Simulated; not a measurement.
# Which transitions make the dielectric constant of InSe?

InSe, trigonal, space group R3m (No. 160); a = 4.011 Å and c = 25.251 Å. The response was computed with PBEsol, for independent particles, on a mesh of 10 × 10 × 10 k-points with the bands interpolated in between, with Gaussian lines of 0.17 eV full width. The field points across the optic axis.

By the Kramers–Kronig relation, ε₂ at all energies fixes ε₁ at zero, which with the ions held still is ε∞.

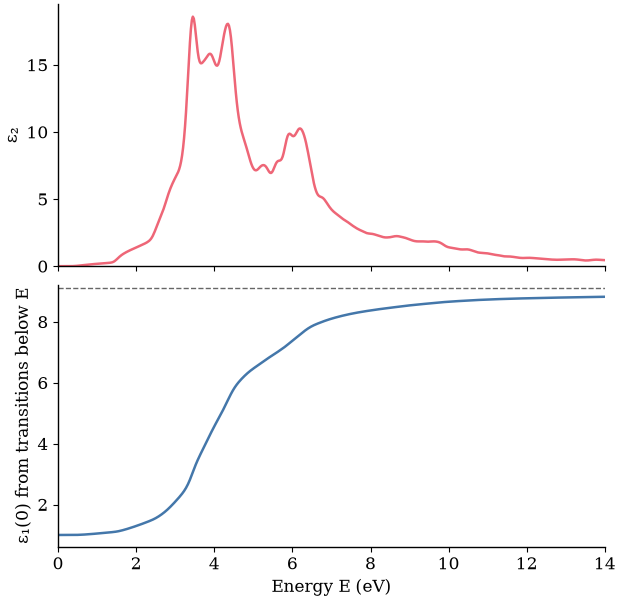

The lower curve adds up the transitions by ε₁(0) = 1 + (2/π) ∫ ε₂(E)/E dE, from zero to the energy on the axis. The dashed line marks where the run's own curve of ε₁ starts, 9.10. Half of what exceeds 1 is reached at 4.2 eV; transitions above 8 eV add 0.73. The integral ends at 8.82, so a small part comes from transitions beyond the plot. Weighted with E instead of 1/E, the same integral counts electrons: up to 14 eV it comes to 8.1 electrons for each InSe.

Local fields, left out here, as a rule lower ε∞. Excitons are missing, so measured absorption is stronger near its onset. Since PBEsol tends to underestimate gaps, a measured ε∞ is probably lower. Spin–orbit coupling, sizeable for In, isn't included.

Run time: 2.7 min on 4 threads of Arm Neoverse V1, shared host (SCF, optical response and bands, PBEsol, InSe, 4 atoms, k-mesh 7×7×7, cutoff 420 eV, dense mesh 10×10×10).
